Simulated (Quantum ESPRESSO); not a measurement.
# Angle-resolved view of the (100) face of wurtzite CdS (12-atom slab), part 2 of 5

Wanted: the bands by layer, the work function or ionisation potential, and valence spectra of the (100) face of wurtzite CdS (12-atom slab). Spin–orbit coupling is left out of the bands unless a step names it.

Quantum ESPRESSO 7.5; DFT, PBEsol, plane waves, ultrasoft GBRV pseudopotentials, scalar-relativistic.

So far: Set-up; Relaxation.

**3. Self-consistent run**

The self-consistent run comes first.

scf.in

```
&control
  calculation = 'scf'
  prefix = 'pes'
  outdir = './tmp'
  pseudo_dir = './pp'
  tprnfor = .true.
/
&system
  ibrav = 0
  nat = 12
  ntyp = 2
  ecutwfc = 40.0
  ecutrho = 200.0
  occupations = 'smearing'
  nbnd = 72
  smearing = 'fd'
  degauss = 0.00147
/
&electrons
  conv_thr = 7.2e-08
  mixing_beta = 0.3
  electron_maxstep = 120
  mixing_mode = 'local-TF'
/
ATOMIC_SPECIES
Cd 112.4140 cd_pbesol_v1.uspp.F.UPF
S 32.0600 s_pbesol_v1.4.uspp.F.UPF
CELL_PARAMETERS angstrom
 4.149999760 0.000000000 0.000000000
 0.000000000 6.736997560 0.000000000
 0.000000000 0.000000000 21.386011160
ATOMIC_POSITIONS crystal
Cd 1.000000000 0.457187070 0.669161610
S 1.000000000 0.116426630 0.702564860
Cd 0.500000000 0.021216480 0.644237420
S 0.500000000 0.635052470 0.639350980
Cd 0.500000000 0.500000000 0.528009000
S 0.500000000 0.125000000 0.528009000
Cd 1.000000000 0.000000000 0.471991000
S 1.000000000 0.625000000 0.471991000
Cd 1.000000000 0.521216480 0.355762580
S 1.000000000 0.135052470 0.360649020
Cd 0.500000000 -0.042812930 0.330838390
S 0.500000000 0.616426630 0.297435140
K_POINTS automatic
6 4 1 0 0 0
```

The run is started by

```bash
> OMP_NUM_THREADS=1 mpirun -n 4 pw.x -nk 2 -in scf.in > scf.out
```

Output:

```text
[banner, memory and clock lines left out]
Program PWSCF v.7.5 starts

          URL

     Message from routine setup:
     using ibrav=0 with symmetry is DISCOURAGED, use correct ibrav instead

     bravais-lattice index     =            0
     lattice parameter (alat)  =       7.8424  a.u.
     unit-cell volume          =    4034.9750 (a.u.)^3
     number of atoms/cell      =           12
     number of atomic types    =            2
     number of electrons       =       108.00
     number of Kohn-Sham states=           72
     kinetic-energy cutoff     =      40.0000  Ry
     charge density cutoff     =     200.0000  Ry
     scf convergence threshold =      7.2E-08
     mixing beta               =       0.3000
     number of iterations used =            8  local-TF  mixing
     Exchange-correlation= SLA  PW   PSX  PSC
                           (   1   4  10   8   0   0   0)

     celldm(1)=   7.842363  celldm(2)=   0.000000  celldm(3)=   0.000000
     celldm(4)=   0.000000  celldm(5)=   0.000000  celldm(6)=   0.000000

     crystal axes: (cart. coord. in units of alat)
               a(1) = (   1.000000   0.000000   0.000000 )
               a(2) = (   0.000000   1.623373   0.000000 )
               a(3) = (   0.000000   0.000000   5.153256 )

     reciprocal axes: (cart. coord. in units 2 pi/alat)
               b(1) = (  1.000000  0.000000  0.000000 )
               b(2) = (  0.000000  0.616001  0.000000 )
               b(3) = (  0.000000  0.000000  0.194052 )

     PseudoPot. # 1 for Cd read from file:
     ./pp/cd_pbesol_v1.uspp.F.UPF
     Pseudo is Ultrasoft + core correction, Zval = 12.0
     Generated by new atomic code, or converted to UPF format
     Using radial grid of  889 points,  6 beta functions with:
                l(1) =   0
                l(2) =   0
                l(3) =   1
                l(4) =   1
                l(5) =   2
                l(6) =   2
     Q(r) pseudized with  6 coefficients,  rinner =    1.000   1.000   1.000
                                                       1.000   1.000

     PseudoPot. # 2 for S  read from file:
     ./pp/s_pbesol_v1.4.uspp.F.UPF
     Pseudo is Ultrasoft + core correction, Zval =  6.0
     Generated by new atomic code, or converted to UPF format
     Using radial grid of  907 points,  6 beta functions with:
                l(1) =   0
                l(2) =   0
                l(3) =   1
                l(4) =   1
                l(5) =   2
                l(6) =   2
     Q(r) pseudized with  8 coefficients,  rinner =    1.300   1.300   1.300
                                                       1.300   1.300

     atomic species   valence    mass     pseudopotential
     Cd               12.00   112.41400     Cd( 1.00)
     S                 6.00    32.06000     S ( 1.00)

      4 Sym. Ops. (no inversion) found ( 2 have fractional translation)

   Cartesian axes

     site n.     atom                  positions (alat units)
         1        Cd     tau(   1) = (   1.0000000   0.7421851   3.4483611  )
         2        S      tau(   2) = (   1.0000000   0.1890038   3.6204966  )
         3        Cd     tau(   3) = (   0.5000000   0.0344423   3.3199203  )
         4        S      tau(   4) = (   0.5000000   1.0309270   3.2947393  )
         5        Cd     tau(   5) = (   0.5000000   0.8116865   2.7209655  )
         6        S      tau(   6) = (   0.5000000   0.2029216   2.7209655  )
         7        Cd     tau(   7) = (   1.0000000   0.0000000   2.4322905  )
         8        S      tau(   8) = (   1.0000000   1.0146081   2.4322905  )
         9        Cd     tau(   9) = (   1.0000000   0.8461288   1.8333356  )
        10        S      tau(  10) = (   1.0000000   0.2192405   1.8585167  )
        11        Cd     tau(  11) = (   0.5000000  -0.0695014   1.7048949  )
        12        S      tau(  12) = (   0.5000000   1.0006903   1.5327594  )

     number of k points=    12  Fermi-Dirac smearing, width (Ry)=  0.0015
                       cart. coord. in units 2pi/alat
        k(    1) = (   0.0000000   0.0000000   0.0000000), wk =   0.0833333
        k(    2) = (   0.0000000   0.1540003   0.0000000), wk =   0.1666667
        k(    3) = (   0.0000000  -0.3080007   0.0000000), wk =   0.0833333
        k(    4) = (   0.1666667   0.0000000   0.0000000), wk =   0.1666667
        k(    5) = (   0.1666667   0.1540003   0.0000000), wk =   0.3333333
        k(    6) = (   0.1666667  -0.3080007   0.0000000), wk =   0.1666667
        k(    7) = (   0.3333333   0.0000000   0.0000000), wk =   0.1666667
        k(    8) = (   0.3333333   0.1540003   0.0000000), wk =   0.3333333
        k(    9) = (   0.3333333  -0.3080007   0.0000000), wk =   0.1666667
        k(   10) = (  -0.5000000   0.0000000   0.0000000), wk =   0.0833333
        k(   11) = (  -0.5000000   0.1540003   0.0000000), wk =   0.1666667
        k(   12) = (  -0.5000000  -0.3080007   0.0000000), wk =   0.0833333

     Dense  grid:   192811 G-vectors     FFT dimensions: (  36,  60, 192)

     Smooth grid:   137855 G-vectors     FFT dimensions: (  32,  54, 180)

     Check: negative core charge=   -0.000001

     Initial potential from superposition of free atoms

     starting charge     104.9996, renormalised to     108.0000

     negative rho (up, down):  1.238E-01 0.000E+00
     Starting wfcs are   78 randomized atomic wfcs

     per-process dynamical memory:   141.9 Mb

     Self-consistent Calculation

     iteration #  1     ecut=    40.00 Ry     beta= 0.30
     Davidson diagonalization with overlap
     ethr =  1.00E-02,  avg # of iterations =  4.2

     Threshold (ethr) on eigenvalues was too large:
     Diagonalizing with lowered threshold

     Davidson diagonalization with overlap
     ethr =  6.16E-04,  avg # of iterations =  2.0

     negative rho (up, down):  1.191E-01 0.000E+00

     total energy              =    -831.53862660 Ry
     estimated scf accuracy    <       0.67717154 Ry

     iteration #  2     ecut=    40.00 Ry     beta= 0.30
     Davidson diagonalization with overlap
     ethr =  6.27E-04,  avg # of iterations =  1.5

     negative rho (up, down):  1.119E-01 0.000E+00

     total energy              =    -831.33159519 Ry
     estimated scf accuracy    <       0.39755972 Ry

     iteration #  3     ecut=    40.00 Ry     beta= 0.30
     Davidson diagonalization with overlap
     ethr =  3.68E-04,  avg # of iterations =  3.2

     negative rho (up, down):  1.236E-01 0.000E+00

     total energy              =    -831.41950058 Ry
     estimated scf accuracy    <       0.01536418 Ry

     iteration #  4     ecut=    40.00 Ry     beta= 0.30
[...]
estimated scf accuracy    <       0.00103812 Ry

     iteration #  6     ecut=    40.00 Ry     beta= 0.30
     Davidson diagonalization with overlap
     ethr =  9.61E-07,  avg # of iterations =  6.2

     negative rho (up, down):  1.273E-01 0.000E+00

     total energy              =    -831.41918962 Ry
     estimated scf accuracy    <       0.00102444 Ry

     iteration #  7     ecut=    40.00 Ry     beta= 0.30
     Davidson diagonalization with overlap
     ethr =  9.49E-07,  avg # of iterations =  2.3

     negative rho (up, down):  1.268E-01 0.000E+00

     total energy              =    -831.41937720 Ry
     estimated scf accuracy    <       0.00008790 Ry

     iteration #  8     ecut=    40.00 Ry     beta= 0.30
     Davidson diagonalization with overlap
     ethr =  8.14E-08,  avg # of iterations =  4.8

     negative rho (up, down):  1.262E-01 0.000E+00

     total energy              =    -831.41936474 Ry
     estimated scf accuracy    <       0.00004600 Ry

     iteration #  9     ecut=    40.00 Ry     beta= 0.30
     Davidson diagonalization with overlap
     ethr =  4.26E-08,  avg # of iterations =  5.9

     negative rho (up, down):  1.257E-01 0.000E+00

     total energy              =    -831.41936812 Ry
     estimated scf accuracy    <       0.00000794 Ry

     iteration # 10     ecut=    40.00 Ry     beta= 0.30
     Davidson diagonalization with overlap
     ethr =  7.35E-09,  avg # of iterations =  4.0

     negative rho (up, down):  1.243E-01 0.000E+00

     total energy              =    -831.41936284 Ry
     estimated scf accuracy    <       0.00000547 Ry

     iteration # 11     ecut=    40.00 Ry     beta= 0.30
     Davidson diagonalization with overlap
     ethr =  5.06E-09,  avg # of iterations =  5.1

     negative rho (up, down):  1.243E-01 0.000E+00

     total energy              =    -831.41936319 Ry
     estimated scf accuracy    <       0.00000158 Ry

     iteration # 12     ecut=    40.00 Ry     beta= 0.30
     Davidson diagonalization with overlap
     ethr =  1.46E-09,  avg # of iterations =  3.8

     negative rho (up, down):  1.240E-01 0.000E+00

     total energy              =    -831.41936327 Ry
     estimated scf accuracy    <       0.00000104 Ry

     iteration # 13     ecut=    40.00 Ry     beta= 0.30
     Davidson diagonalization with overlap
     ethr =  9.64E-10,  avg # of iterations =  2.0

     negative rho (up, down):  1.239E-01 0.000E+00

     total energy              =    -831.41936340 Ry
     estimated scf accuracy    <       0.00000029 Ry

     iteration # 14     ecut=    40.00 Ry     beta= 0.30
     Davidson diagonalization with overlap
     ethr =  2.66E-10,  avg # of iterations =  3.6

     negative rho (up, down):  1.240E-01 0.000E+00

     total energy              =    -831.41936345 Ry
     estimated scf accuracy    <       0.00000018 Ry

     iteration # 15     ecut=    40.00 Ry     beta= 0.30
     Davidson diagonalization with overlap
     ethr =  1.69E-10,  avg # of iterations =  2.0

     negative rho (up, down):  1.239E-01 0.000E+00

     total energy              =    -831.41936347 Ry
     estimated scf accuracy    <       0.00000008 Ry

     iteration # 16     ecut=    40.00 Ry     beta= 0.30
     Davidson diagonalization with overlap
     ethr =  7.50E-11,  avg # of iterations =  3.2

     negative rho (up, down):  1.239E-01 0.000E+00

     End of self-consistent calculation

          k = 0.0000 0.0000 0.0000 ( 17227 PWs)   bands (ev):

   -12.6135 -12.5177 -12.2404 -12.0505 -11.7509 -11.7389  -8.1657  -8.1605
    -7.9825  -7.9764  -7.9451  -7.9114  -7.8800  -7.8511  -7.8392  -7.8089
    -7.7950  -7.7430  -7.7022  -7.6860  -7.6651  -7.5577  -7.5488  -7.5252
    -7.5147  -7.5039  -7.5016  -7.4317  -7.3154  -7.3022  -7.2294  -7.2222
    -7.2202  -7.0799  -6.9974  -6.9544  -4.6668  -4.1748  -3.8732  -3.1980
    -3.1680  -2.4627  -2.0922  -2.0070  -1.7455  -1.2466  -1.1604  -0.8860
    -0.8031  -0.7329  -0.6117  -0.4160  -0.3553  -0.1629   1.2278   2.0381
     2.8859   2.9127   3.4692   3.5601   4.3651   4.6025   4.9543   5.3602
     5.3993   6.0693   6.1495   6.2784   6.5283   6.7798   6.8088   6.8185

          k = 0.0000 0.1540 0.0000 ( 17196 PWs)   bands (ev):

   -12.5655 -12.4938 -12.2208 -12.0925 -11.7665 -11.7553  -8.1536  -8.1494
    -7.9832  -7.9803  -7.9230  -7.8956  -7.8760  -7.8566  -7.8459  -7.8180
    -7.8029  -7.7537  -7.7395  -7.6976  -7.6710  -7.5526  -7.5472  -7.5323
    -7.5257  -7.5048  -7.4928  -7.4431  -7.3368  -7.3027  -7.2345  -7.2342
    -7.2323  -7.2312  -7.0972  -7.0247  -4.2589  -3.9848  -3.8606  -3.2806
    -2.6902  -2.3014  -2.1761  -1.9374  -1.6210  -1.4331  -1.1470  -1.0792
    -0.9686  -0.8468  -0.6334  -0.5480  -0.5051  -0.3080   1.8753   2.2995
[...]
k = 0.0000-0.3080 0.0000 ( 17258 PWs)   bands (ev):

[...]
k = 0.1667 0.0000 0.0000 ( 17206 PWs)   bands (ev):

[...]
k = 0.1667 0.1540 0.0000 ( 17232 PWs)   bands (ev):

[...]
k = 0.1667-0.3080 0.0000 ( 17214 PWs)   bands (ev):

[...]
k = 0.3333 0.0000 0.0000 ( 17248 PWs)   bands (ev):

[...]
k = 0.3333 0.1540 0.0000 ( 17243 PWs)   bands (ev):

[...]
k = 0.3333-0.3080 0.0000 ( 17250 PWs)   bands (ev):

[...]
k =-0.5000 0.0000 0.0000 ( 17296 PWs)   bands (ev):

[...]
k =-0.5000 0.1540 0.0000 ( 17244 PWs)   bands (ev):

[...]
k =-0.5000-0.3080 0.0000 ( 17280 PWs)   bands (ev):

[...]
-7.9410  -7.9410  -7.8428  -7.8428  -7.7944  -7.7944  -7.7722  -7.7722
    -7.7516  -7.7516  -7.6225  -7.6225  -7.5815  -7.5815  -7.5206  -7.5206
    -7.4618  -7.4618  -7.3272  -7.3272  -7.2609  -7.2609  -7.1763  -7.1763
    -7.0392  -7.0392  -6.9139  -6.9139  -4.4154  -4.4154  -4.2312  -4.2312
    -4.1174  -4.1174  -1.9531  -1.9531  -1.9023  -1.9023  -1.6009  -1.6009
    -1.5099  -1.5099  -1.4679  -1.4679  -1.1918  -1.1918   2.9947   2.9947
     3.4760   3.4760   3.8060   3.8060   4.4482   4.4482   4.9003   4.9003
     5.2117   5.2117   6.6411   6.6411   7.1556   7.1556   7.2996   7.2997

     the Fermi energy is     0.5882 ev

!    total energy              =    -831.41936350 Ry
     estimated scf accuracy    <       0.00000004 Ry
     smearing contrib. (-TS)   =      -0.00000000 Ry
     internal energy E=F+TS    =    -831.41936350 Ry

     The total energy is F=E-TS. E is the sum of the following terms:
     one-electron contribution =   -3009.00346670 Ry
     hartree contribution      =    1561.90336526 Ry
     xc contribution           =    -284.34938963 Ry
     ewald contribution        =     900.03012758 Ry

     convergence has been achieved in  16 iterations

     negative rho (up, down):  1.239E-01 0.000E+00

     Forces acting on atoms (cartesian axes, Ry/au):

     atom    1 type  1   force =     0.00000000   -0.00137541    0.00062768
     atom    2 type  2   force =     0.00000000   -0.00184065   -0.00095461
     atom    3 type  1   force =     0.00000000   -0.00194281   -0.00157481
     atom    4 type  2   force =     0.00000000    0.00261844   -0.00059136
     atom    5 type  1   force =     0.00000000    0.00394697   -0.00867127
     atom    6 type  2   force =     0.00000000   -0.00140652    0.00257720
     atom    7 type  1   force =     0.00000000    0.00394697    0.00867127
     atom    8 type  2   force =     0.00000000   -0.00140652   -0.00257720
     atom    9 type  1   force =     0.00000000   -0.00194281    0.00157481
     atom   10 type  2   force =     0.00000000    0.00261844    0.00059136
     atom   11 type  1   force =     0.00000000   -0.00137541   -0.00062768
     atom   12 type  2   force =     0.00000000   -0.00184065    0.00095461

     Total force =     0.015455     Total SCF correction =     0.000700

     XML data file, charge density, pseudopotentials, collected wavefunctions

                                        0.00s GPU  (     516 calls)
```

Run time: 3.4 min. Hardware: 4 MPI ranks of Arm Neoverse V1, shared host; 13 min of CPU time.

Numbers from this step:

```yaml
free_energy: -11312.0367 eV
fermi_energy: 0.5882 eV
gap_on_the_k_mesh: 1.391 eV
```

**4. Planar potential and vacuum level**

pp.x writes the bare plus Hartree potential and average.x takes its planar mean, whose flat part in the vacuum is the vacuum level.

pp.in

```
&inputpp
  prefix = 'pes'
  outdir = './tmp'
  filplot = 'v.dat'
  plot_num = 11
/
```

average.in

```
1
v.dat
1.0
400
3
3.779
```

The run is started by

```bash
> OMP_NUM_THREADS=1 pp.x -in pp.in > pp.out
> OMP_NUM_THREADS=1 average.x < average.in > average.out
```

Output:

```text
[banner, memory and clock lines left out]
Program POST-PROC v.7.5 starts

          URL

     ./tmp/pes.save/

     IMPORTANT: XC functional enforced from input :
     Exchange-correlation= PBESOL
                           (   1   4  10   8   0   0   0)
     Any further DFT definition will be discarded
     Please, verify this is what you really want

     G-vector sticks info

     Check: negative core charge=   -0.000001

     negative rho (up, down):  1.239E-01 0.000E+00

     Calling punch_plot, plot_num =  11
     Writing data to file  v.dat
     Message from routine chdens:
     namelist plot not found or invalid, exiting
```

Elapsed: 3.3 s, on 1 MPI rank.

Numbers from this step:

* ionisation potential, upper face: 5.877 eV
* upper vacuum level less the lowest empty level (Kohn–Sham affinity): 4.486 eV
* ionisation potential, lower face: 5.877 eV

The planar mean, electrostatic potential oscillates, so the rows of the table below give means over windows of 1 Å about each position, cut where the curve ends. Its maxima inside the range that stand out by 2 % of the span (Å: eV): 8.9: 3.50, 10.7: -4.89, 12.5: 3.50. Its minima: 7.5: -8.67, 10.2: -6.12, 11.2: -6.12, 13.8: -8.67.

From the valence-band maximum. The planar mean, electrostatic potential by z; means over each step:

```
z (Å)  planar mean, electrostatic potential (eV)
    0                                       5.88
    1                                       5.88
    2                                       5.88
    3                                       5.88
    4                                       5.85
    5                                       5.43
    6                                      0.301
    7                                      -6.10
    8                                      -4.32
    9                                       2.55
   10                                      -4.54
   11                                      -5.47
   12                                      0.390
   13                                    -0.0970
   14                                      -7.36
   15                                      -2.78
   16                                       4.47
   17                                       5.80
   18                                       5.87
   19                                       5.88
   20                                       5.88
   21                                       5.88
```

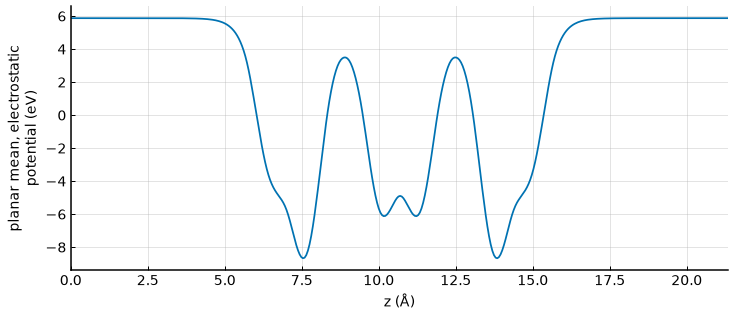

Planar mean, electrostatic potential against z.

(Part 2 of 5 ends here.)

[Logs are printed without paths, hosts, clocks, repeated set-up lines and the standing remarks that a program may print on its own settings, such as how far it seeks lower states.]

[Hosts, paths, dates, database ids (printed as entryN), source tags and the programs' standing remarks are cut or masked in the printed files.]

[Maps of the electrostatic potential energy from the unnamed code leave out the sawtooth potential of an applied field or a dipole correction, so their vacuum need not be flat; work functions include it.]
